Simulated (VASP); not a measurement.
# ZrO2: molecular dynamics

Wanted: temperature, pressure and structure of ZrO2 along a short trajectory. The start is a cell from a database of measured crystal structures.

Method: PBE; plane waves and PAW (Zr_sv, O), in VASP 6.6.1.

## Step 1: The structure

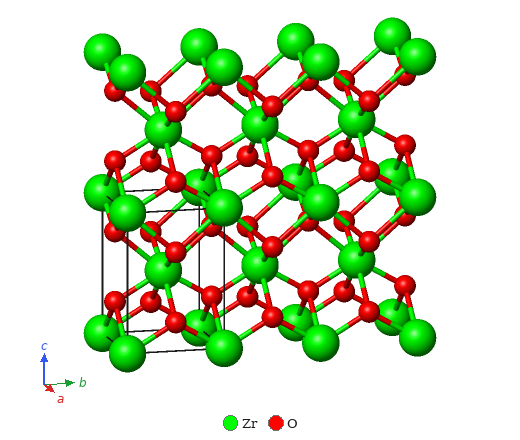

The starting structure, seen slightly off an axis (zirconium green, oxygen red). 1×3×2 cells are drawn. Some periodic images of atoms are drawn too.

As a file:

```xyz
6
Lattice="3.5961 0.0000 0.0000 0.0000 3.5961 0.0000 0.0000 0.0000 5.1770" Properties=species:S:1:pos:R:3 pbc="T T T"
Zr    1.7980    1.7980    2.5885
Zr    0.0000    0.0000    0.0000
O     1.7980    0.0000    4.1261
O     1.7980    0.0000    1.5376
O     0.0000    1.7980    3.6394
O     0.0000    1.7980    1.0509
```

## Step 2: Relax the host

First cell and atoms are relaxed at a raised cutoff, so that later runs start from this functional's own cell.

INCAR reads:

```
SYSTEM = ZrO2
PREC = Accurate
ENCUT = 520
EDIFF = 1E-06
NELM = 120
ISMEAR = 0
SIGMA = 0.1
LREAL = .FALSE.
ALGO = Normal
GGA = PE
NBANDS = 30
LORBIT = 11
LWAVE = .FALSE.
LCHARG = .FALSE.
KPAR = 4
IBRION = 2
NSW = 40
ISIF = 3
EDIFFG = -0.02
POTIM = 0.4
```

POSCAR reads:

```
ZrO2
1.0
    3.5961000000      0.0000000000      0.0000000000
    0.0000000000      3.5961000000      0.0000000000
    0.0000000000      0.0000000000      5.1770000000
Zr O
2 4
Direct
    0.5000000000      0.5000000000      0.5000000000
    0.0000000000      0.0000000000      0.0000000000
    0.5000000000      0.0000000000      0.7970000000
    0.5000000000      0.0000000000      0.2970000000
    0.0000000000      0.5000000000      0.7030000000
    0.0000000000      0.5000000000      0.2030000000
```

KPOINTS reads:

```
Automatic mesh
0
Gamma
5 5 4
0 0 0
```

PAW data sets: Zr_sv and O (PBE family, release 64).

Launch:

```sh
mpirun -np 4 vasp_std
```

Log:

```text
[banner, memory and clock lines left out]
running    4 mpi-ranks, on    1 nodes
 distrk:  each k-point on    1 cores,    4 groups
 distr:  one band on    1 cores,    1 groups

 POSCAR found type information on POSCAR ZrO
 POSCAR found :  2 types and       6 ions
 LDA part: xc-table for (Slater+PW92), standard interpolation
 POSCAR, INCAR and KPOINTS ok, starting setup
 FFT: planning ... GRIDC
 FFT: planning ... GRID_SOFT
 FFT: planning ... GRID
 WAVECAR not read
 entering main loop
       N       E                     dE             d eps       ncg     rms          rms(c)
DAV:   1     0.444842686300E+03    0.44484E+03   -0.27529E+04  1080   0.164E+03
DAV:   2    -0.406127236059E+02   -0.48546E+03   -0.46881E+03  1438   0.440E+02
DAV:   3    -0.681316532820E+02   -0.27519E+02   -0.27407E+02  1578   0.101E+02
DAV:   4    -0.695186027212E+02   -0.13869E+01   -0.13856E+01  1586   0.182E+01
DAV:   5    -0.695490064520E+02   -0.30404E-01   -0.30402E-01  1380   0.254E+00    0.364E+01
DAV:   6    -0.572262960959E+02    0.12323E+02   -0.64542E+01  1264   0.506E+01    0.150E+01
DAV:   7    -0.573175985376E+02   -0.91302E-01   -0.42888E+00  1508   0.121E+01    0.862E+00
DAV:   8    -0.572980681572E+02    0.19530E-01   -0.43974E-01  1356   0.479E+00    0.878E-01
DAV:   9    -0.572923943683E+02    0.56738E-02   -0.10267E-01  1370   0.168E+00    0.545E-01
DAV:  10    -0.572935053631E+02   -0.11110E-02   -0.23549E-02  1210   0.116E+00    0.312E-01
DAV:  11    -0.572933025497E+02    0.20281E-03   -0.44807E-03  1272   0.477E-01    0.164E-01
DAV:  12    -0.572932332083E+02    0.69341E-04   -0.48771E-04  1242   0.153E-01    0.248E-02
DAV:  13    -0.572932390996E+02   -0.58913E-05   -0.42307E-05  1548   0.437E-02    0.141E-02
DAV:  14    -0.572932396231E+02   -0.52343E-06   -0.12468E-06   862   0.707E-03
   1 F= -.57293240E+02 E0= -.57293240E+02  d E =-.572932E+02
 curvature:   0.00 expect dE= 0.000E+00 dE for cont linesearch  0.000E+00
 trial: gam= 0.00000 g(F)=  0.908E-04 g(S)=  0.108E+00 ort = 0.000E+00 (trialstep = 0.100E+01)
 search vector abs. value=  0.108E+00
 bond charge predicted
       N       E                     dE             d eps       ncg     rms          rms(c)
DAV:   1    -0.578313445850E+02   -0.53811E+00   -0.19067E+01  1128   0.354E+01    0.837E+00
DAV:   2    -0.574171940838E+02    0.41415E+00   -0.19684E+00  1368   0.875E+00    0.342E+00
DAV:   3    -0.572943711825E+02    0.12282E+00   -0.34254E-01  1562   0.421E+00    0.788E-01
DAV:   4    -0.572918295605E+02    0.25416E-02   -0.80540E-02  1602   0.147E+00    0.605E-01
DAV:   5    -0.572958407722E+02   -0.40112E-02   -0.74906E-03  1658   0.337E-01    0.346E-01
DAV:   6    -0.572987873977E+02   -0.29466E-02   -0.82704E-03  1852   0.415E-01    0.546E-02
DAV:   7    -0.572987634675E+02    0.23930E-04   -0.44311E-04  1288   0.114E-01    0.217E-02
DAV:   8    -0.572987663851E+02   -0.29176E-05   -0.20021E-05  1382   0.298E-02    0.439E-03
DAV:   9    -0.572987651887E+02    0.11963E-05   -0.15464E-06   840   0.907E-03    0.259E-03
DAV:  10    -0.572987649556E+02    0.23308E-06   -0.53897E-07   768   0.401E-03
   2 F= -.57298765E+02 E0= -.57298765E+02  d E =-.552533E-02
 trial-energy change:   -0.005525  1 .order   -0.007189   -0.108278    0.093900
 step:   0.5232(harm=  0.5356)  dis= 0.00049  next Energy=   -57.321329 (dE=-0.281E-01)
 bond charge predicted
       N       E                     dE             d eps       ncg     rms          rms(c)
DAV:   1    -0.574471717850E+02   -0.14841E+00   -0.43870E+00  1122   0.168E+01    0.409E+00
DAV:   2    -0.573459068442E+02    0.10126E+00   -0.43768E-01  1236   0.419E+00    0.158E+00
DAV:   3    -0.573195722319E+02    0.26335E-01   -0.79392E-02  1632   0.205E+00    0.377E-01
DAV:   4    -0.573194665974E+02    0.10563E-03   -0.12041E-02  1610   0.569E-01    0.297E-01
DAV:   5    -0.573204825417E+02   -0.10159E-02   -0.16638E-03  1842   0.152E-01    0.156E-01
DAV:   6    -0.573211001424E+02   -0.61760E-03   -0.13262E-03  1862   0.160E-01    0.196E-02
DAV:   7    -0.573211006643E+02   -0.52187E-06   -0.38476E-05  1250   0.363E-02    0.111E-02
DAV:   8    -0.573211046479E+02   -0.39836E-05   -0.47160E-06  1076   0.153E-02    0.163E-03
DAV:   9    -0.573211054442E+02   -0.79625E-06   -0.43160E-07   696   0.530E-03
   3 F= -.57321105E+02 E0= -.57321105E+02  d E =-.278658E-01
 curvature:  -0.27 expect dE=-0.980E-03 dE for cont linesearch -0.115E-07
 trial: gam= 0.03446 g(F)=  0.281E-02 g(S)=  0.849E-03 ort =-0.683E-04 (trialstep = 0.905E+00)
 search vector abs. value=  0.379E-02
 bond charge predicted
       N       E                     dE             d eps       ncg     rms          rms(c)
DAV:   1    -0.573243729579E+02   -0.32683E-02   -0.61116E-01  1080   0.508E+00    0.233E-01
DAV:   2    -0.573244863485E+02   -0.11339E-03   -0.10107E-02  1202   0.628E-01    0.133E-01
DAV:   3    -0.573241367912E+02    0.34956E-03   -0.87209E-04  1398   0.218E-01    0.628E-02
DAV:   4    -0.573241312950E+02    0.54962E-05   -0.10639E-04  1502   0.610E-02    0.367E-02
DAV:   5    -0.573241285675E+02    0.27274E-05   -0.89303E-06  1408   0.226E-02    0.445E-03
DAV:   6    -0.573241282657E+02    0.30180E-06   -0.11184E-06   738   0.735E-03
   4 F= -.57324128E+02 E0= -.57324128E+02  d E =-.302282E-02
 ZBRENT: can't locate minimum, use default step
 trial-energy change:   -0.003023  1 .order   -0.003017   -0.003311   -0.002723
 step:   3.6186(harm=  5.0930)  dis= 0.01897  next Energy=   -57.330427 (dE=-0.932E-02)
 bond charge predicted
       N       E                     dE             d eps       ncg     rms          rms(c)
DAV:   1    -0.573318350946E+02   -0.77065E-02   -0.55087E+00  1080   0.152E+01    0.690E-01
DAV:   2    -0.573329752257E+02   -0.11401E-02   -0.91036E-02  1202   0.188E+00    0.403E-01
DAV:   3    -0.573297877171E+02    0.31875E-02   -0.83629E-03  1378   0.664E-01    0.186E-01
DAV:   4    -0.573297493802E+02    0.38337E-04   -0.98816E-04  1516   0.184E-01    0.116E-01
DAV:   5    -0.573297449306E+02    0.44496E-05   -0.98581E-05  1338   0.666E-02    0.389E-02
DAV:   6    -0.573297409741E+02    0.39565E-05   -0.22422E-05  1298   0.306E-02    0.580E-03
DAV:   7    -0.573297409674E+02    0.66693E-08   -0.13756E-06   830   0.644E-03
   5 F= -.57329741E+02 E0= -.57329741E+02  d E =-.863552E-02
 curvature:  -2.31 expect dE=-0.814E-02 dE for cont linesearch -0.748E-03
 ZBRENT: increasing intervall
 opt :   9.0465  next Energy=   -57.325429 (dE=-0.432E-02)
 bond charge predicted
       N       E                     dE             d eps       ncg     rms          rms(c)
DAV:   1    -0.573332333352E+02   -0.34924E-02   -0.22083E+01  1080   0.305E+01    0.136E+00
DAV:   2    -0.573389313968E+02   -0.56981E-02   -0.36964E-01  1200   0.380E+00    0.829E-01
DAV:   3    -0.573261158537E+02    0.12816E-01   -0.37291E-02  1348   0.135E+00    0.381E-01
DAV:   4    -0.573257386164E+02    0.37724E-03   -0.48016E-03  1564   0.415E-01    0.259E-01
DAV:   5    -0.573257264600E+02    0.12156E-04   -0.37412E-04  1384   0.124E-01    0.121E-01
DAV:   6    -0.573257245665E+02    0.18935E-05   -0.77690E-05  1350   0.679E-02    0.128E-02
DAV:   7    -0.573257252631E+02   -0.69662E-06   -0.48015E-06  1202   0.143E-02
   6 F= -.57325725E+02 E0= -.57325725E+02  d E =-.461982E-02
 curvature:  13.30 expect dE= 0.265E+00 dE for cont linesearch  0.251E-01
 ZBRENT: bracketing found
 ZBRENT: interpolating
 opt :   5.2097  next Energy=   -57.330622 (dE=-0.952E-02)
 bond charge predicted
       N       E                     dE             d eps       ncg     rms          rms(c)
DAV:   1    -0.573361974617E+02   -0.10473E-01   -0.10973E+01  1080   0.215E+01    0.995E-01
DAV:   2    -0.573373491485E+02   -0.11517E-02   -0.18593E-01  1182   0.271E+00    0.573E-01
DAV:   3    -0.573310123124E+02    0.63368E-02   -0.14629E-02  1398   0.907E-01    0.308E-01
DAV:   4    -0.573307168703E+02    0.29544E-03   -0.27279E-03  1426   0.333E-01    0.163E-01
DAV:   5    -0.573307391955E+02   -0.22325E-04   -0.25065E-04  1432   0.956E-02    0.634E-02
DAV:   6    -0.573307470208E+02   -0.78253E-05   -0.37492E-05  1290   0.444E-02    0.806E-03
DAV:   7    -0.573307476463E+02   -0.62547E-06   -0.15606E-06   890   0.958E-03
   7 F= -.57330748E+02 E0= -.57330748E+02  d E =-.964220E-02
 curvature:  -0.47 expect dE=-0.295E-02 dE for cont linesearch -0.412E-09
 trial: gam= 1.75027 g(F)=  0.135E-02 g(S)=  0.496E-02 ort = 0.183E-05 (trialstep = 0.373E+00)
 search vector abs. value=  0.179E-01
 bond charge predicted
       N       E                     dE             d eps       ncg     rms          rms(c)
DAV:   1    -0.573326939131E+02   -0.19469E-02   -0.53396E-01  1080   0.454E+00    0.197E-01
DAV:   2    -0.573330490923E+02   -0.35518E-03   -0.10064E-02  1338   0.594E-01    0.887E-02
DAV:   3    -0.573328764719E+02    0.17262E-03   -0.50604E-04  1478   0.163E-01    0.552E-02
DAV:   4    -0.573328622671E+02    0.14205E-04   -0.10986E-04  1662   0.599E-02    0.396E-02
DAV:   5    -0.573328625088E+02   -0.24173E-06   -0.96790E-06  1502   0.177E-02
   8 F= -.57332863E+02 E0= -.57332863E+02  d E =-.211486E-02
 ZBRENT: can't locate minimum, use default step
 trial-energy change:   -0.002115  1 .order   -0.002134   -0.002357   -0.001911
 step:   1.4925(harm=  1.9712)  dis= 0.01909  next Energy=   -57.336973 (dE=-0.622E-02)
 bond charge predicted
       N       E                     dE             d eps       ncg     rms          rms(c)
DAV:   1    -0.573346736100E+02   -0.18113E-02   -0.47980E+00  1080   0.136E+01    0.579E-01
DAV:   2    -0.573378690158E+02   -0.31954E-02   -0.88646E-02  1330   0.177E+00    0.266E-01
DAV:   3    -0.573363148591E+02    0.15542E-02   -0.48742E-03  1468   0.495E-01    0.162E-01
DAV:   4    -0.573362281034E+02    0.86756E-04   -0.89809E-04  1662   0.169E-01    0.117E-01
DAV:   5    -0.573362532343E+02   -0.25131E-04   -0.11748E-04  1656   0.614E-02    0.158E-02
DAV:   6    -0.573362494948E+02    0.37395E-05   -0.50813E-05  1704   0.431E-02    0.112E-02
DAV:   7    -0.573362488233E+02    0.67147E-06   -0.64403E-06  1224   0.136E-02
   9 F= -.57336249E+02 E0= -.57336249E+02  d E =-.550118E-02
 curvature:  -2.55 expect dE=-0.922E-03 dE for cont linesearch -0.143E-03
 ZBRENT: extrapolating
 opt :   1.7658  next Energy=   -57.336386 (dE=-0.564E-02)
 bond charge predicted
       N       E                     dE             d eps       ncg     rms          rms(c)
DAV:   1    -0.573363029879E+02   -0.53493E-04   -0.28665E-01  1080   0.333E+00    0.144E-01
DAV:   2    -0.573364925921E+02   -0.18960E-03   -0.54197E-03  1324   0.435E-01    0.646E-02
DAV:   3    -0.573364028769E+02    0.89715E-04   -0.27891E-04  1498   0.119E-01    0.410E-02
DAV:   4    -0.573363941406E+02    0.87363E-05   -0.60523E-05  1654   0.451E-02    0.295E-02
DAV:   5    -0.573363935536E+02    0.58701E-06   -0.49673E-06  1214   0.131E-02
  10 F= -.57336394E+02 E0= -.57336394E+02  d E =-.564591E-02
 curvature:  -2.44 expect dE=-0.295E-03 dE for cont linesearch -0.201E-05
 ZBRENT: extrapolating
 opt :   1.8043  next Energy=   -57.336396 (dE=-0.565E-02)
 bond charge predicted
       N       E                     dE             d eps       ncg     rms          rms(c)
DAV:   1    -0.573363895303E+02    0.46104E-05   -0.55783E-03  1080   0.461E-01    0.198E-02
DAV:   2    -0.573363929157E+02   -0.33855E-05   -0.97271E-05  1292   0.583E-02    0.815E-03
DAV:   3    -0.573363916363E+02    0.12794E-05   -0.56953E-06  1298   0.165E-02    0.558E-03
DAV:   4    -0.573363913249E+02    0.31141E-06   -0.81302E-07   656   0.629E-03
  11 F= -.57336391E+02 E0= -.57336391E+02  d E =-.564368E-02
 curvature:  -2.77 expect dE=-0.398E-03 dE for cont linesearch -0.182E-05
 ZBRENT: bracketing found
 ZBRENT: accuracy reached
 trial: gam=-0.02171 g(F)=  0.243E-06 g(S)=  0.143E-03 ort =-0.109E-03 (trialstep = 0.659E+00)
 search vector abs. value=  0.157E-03
 bond charge predicted
       N       E                     dE             d eps       ncg     rms          rms(c)
DAV:   1    -0.573367320894E+02   -0.34045E-03   -0.11639E-02  1116   0.863E-01    0.190E-01
DAV:   2    -0.573365021960E+02    0.22989E-03   -0.10326E-03  1284   0.203E-01    0.749E-02
DAV:   3    -0.573364350871E+02    0.67109E-04   -0.16771E-04  1610   0.976E-02    0.199E-02
DAV:   4    -0.573364351167E+02   -0.29604E-07   -0.28556E-05  1582   0.294E-02    0.151E-02
DAV:   5    -0.573364391207E+02   -0.40040E-05   -0.42741E-06  1150   0.790E-03    0.714E-03
DAV:   6    -0.573364423659E+02   -0.32452E-05   -0.38066E-06  1296   0.858E-03    0.142E-03
DAV:   7    -0.573364425116E+02   -0.14573E-06   -0.28371E-07   558   0.297E-03
  12 F= -.57336443E+02 E0= -.57336443E+02  d E =-.511867E-04
 trial-energy change:   -0.000051  1 .order   -0.000050   -0.000096   -0.000003
 step:   0.6822(harm=  0.6822)  dis= 0.00016  next Energy=   -57.336441 (dE=-0.498E-04)
 reached required accuracy - stopping structural energy minimisation
```

Wall time 99 s (4 MPI ranks of AMD EPYC 7R43, shared host); peak memory 0.64 GiB.

Lines that name or quote the potential files are left out of all logs, and their timing lines are given in words.

OUTCAR, selected parts (step 2):

```text
ion  position               nearest neighbor table
   1  0.500  0.500  0.500-   4 2.08   5 2.08   4 2.08   5 2.08   3 2.37   3 2.37   6 2.37   6 2.37
                             2 3.63   2 3.63   2 3.63   2 3.63   2 3.63   2 3.63   2 3.63   2 3.63
   2  0.000  0.000  0.000-   3 2.08   6 2.08   6 2.08   3 2.08   5 2.37   5 2.37   4 2.37   4 2.37
                             1 3.63   1 3.63   1 3.63   1 3.63   1 3.63   1 3.63   1 3.63   1 3.63
   3  0.500  0.000  0.797-   2 2.08   2 2.08   1 2.37   1 2.37
   4  0.500  0.000  0.297-   1 2.08   1 2.08   2 2.37   2 2.37
   5  0.000  0.500  0.703-   1 2.08   1 2.08   2 2.37   2 2.37
   6  0.000  0.500  0.203-   2 2.08   2 2.08   1 2.37   1 2.37

  LATTYP: Found a simple tetragonal cell.
 ALAT       =     3.5961000000
 C/A-ratio  =     1.4396151386

 Subroutine GETGRP returns: Found 16 space group operations
 (whereof  8 operations were pure point group operations)

The static configuration has the point symmetry D_2d.
 The point group associated with its full space group is D_4h.

 Found     18 irreducible k-points:

   k-points           NKPTS =     18   k-points in BZ     NKDIM =     18   number of bands    NBANDS=     30

   dimension x,y,z NGX =    28 NGY =   28 NGZ =   40
   dimension x,y,z NGXF=    56 NGYF=   56 NGZF=   80

   ENCUT  =  520.0 eV  38.22 Ry    6.18 a.u.   6.69  6.69  9.63*2*pi/ulx,y,z

   NELECT =      48.0000    total number of electrons

 k-points in reciprocal lattice and weights: Automatic mesh
   0.00000000  0.00000000  0.00000000       0.010
   0.20000000  0.00000000  0.00000000       0.040
   0.40000000  0.00000000  0.00000000       0.040
   0.20000000  0.20000000  0.00000000       0.040
   0.40000000  0.20000000  0.00000000       0.080
   0.40000000  0.40000000  0.00000000       0.040
   0.00000000  0.00000000  0.25000000       0.020
   0.20000000  0.00000000  0.25000000       0.080
   0.40000000  0.00000000  0.25000000       0.080
[...]
0.40000000  0.20000000  0.50000000       0.080
   0.40000000  0.40000000  0.50000000       0.040

 average (electrostatic) potential at core
       1 -76.4284       2 -76.4284       3 -67.2699       4 -67.2699       5 -67.2699
       6 -67.2699

 E-fermi :   6.6211

 k-point     1 :       0.0000    0.0000    0.0000
  band No.  band energies     occupation
    ...
     20       4.6976      2.00000
     21       5.1945      2.00000
     22       5.8705      2.00000
     23       5.9373      2.00000
     24       5.9373      2.00000
     25      10.0550      0.00000
     26      10.5754      0.00000
     27      11.1802      0.00000
     28      11.4247      0.00000
     29      12.5403      0.00000
    ...

 k-point     2 :       0.2000    0.0000    0.0000
  band No.  band energies     occupation
    ...
     20       4.4813      2.00000
     21       5.2717      2.00000
     22       5.3021      2.00000
     23       5.7633      2.00000
     24       5.9536      2.00000
     25      10.6165      0.00000
     26      10.7210      0.00000
     27      11.1166      0.00000
     28      11.2353      0.00000
     29      12.7853      0.00000
    ...

 k-point     3 :       0.4000    0.0000    0.0000
  band No.  band energies     occupation
    ...
     20       4.1445      2.00000
     21       4.3501      2.00000
     22       5.0153      2.00000
     23       5.8084      2.00000
     24       5.9745      2.00000
     25      10.5024      0.00000
     26      10.5604      0.00000
     27      11.2605      0.00000
     28      11.3523      0.00000
     29      12.3416      0.00000
    ...

  Total        0.0321459      0.0321459     -0.0261480      0.0000000      0.0000000      0.0000000
  in kB        0.7431706      0.7431706     -0.6045075      0.0000000      0.0000000      0.0000000
  external PRESSURE =       0.2939446 kB  Pullay stress =       0.0000000 kB

  energy-cutoff  :      520.00
  volume of cell :       69.30
      direct lattice vectors                 reciprocal lattice vectors
     3.622140901  0.000000000 -0.000000000     0.276079818  0.000000000  0.000000000
     0.000000000  3.622140901  0.000000000     0.000000000  0.276079818  0.000000000
    -0.000000000  0.000000000  5.282224000     0.000000000  0.000000000  0.189314198

 POSITION                                       TOTAL-FORCE (eV/Angst)
 -----------------------------------------------------------------------------------
      1.81107      1.81107      2.64111        -0.000000     -0.000000      0.000000
      3.62214      0.00000      0.00000         0.000000      0.000000      0.000000
      1.81107      3.62214      4.26113         0.000000     -0.000000     -0.004445
      1.81107      3.62214      1.62002         0.000000     -0.000000     -0.004445
     -0.00000      1.81107      3.66221        -0.000000     -0.000000      0.004445
     -0.00000      1.81107      1.02110        -0.000000      0.000000      0.004445
 -----------------------------------------------------------------------------------
    total drift:                                0.000000      0.000000     -0.000000

  FREE ENERGIE OF THE ION-ELECTRON SYSTEM (eV)
  ---------------------------------------------------
  free  energy   TOTEN  =       -57.3364425116 eV

  energy  without entropy=      -57.3364425116  energy(sigma->0) =      -57.33644251

 reached required accuracy - stopping structural energy minimisation

 total charge
# of ion       s       p       d       tot
------------------------------------------
    1        2.175   6.045   1.368   9.588
    2        2.175   6.045   1.368   9.588
    3        1.566   3.522   0.000   5.088
    4        1.566   3.522   0.000   5.088
    5        1.566   3.522   0.000   5.088
    6        1.566   3.522   0.000   5.088
--------------------------------------------------
tot         10.615  26.179   2.735  39.529

[... 3 further parts left out ...]
```

The gap is read on the k-mesh alone, so it is an upper bound where the band edges lie off the mesh. The run keeps the 16 symmetry operations of its start, so it cannot find a distortion of lower symmetry.

(Part 1 of 3 ends here.)

[Lines on the potential files, build, host, timing and source positions are cut from VASP's logs without a mark.]

[Logs are printed without paths, hosts, clocks, repeated set-up lines and the standing remarks that a program may print on its own settings, such as how far it seeks lower states.]

[Hosts, paths, dates, database ids (printed as entryN), source tags and the programs' standing remarks are cut or masked in the printed files.]

[Runs that stopped without an error message from VASP are left out.]
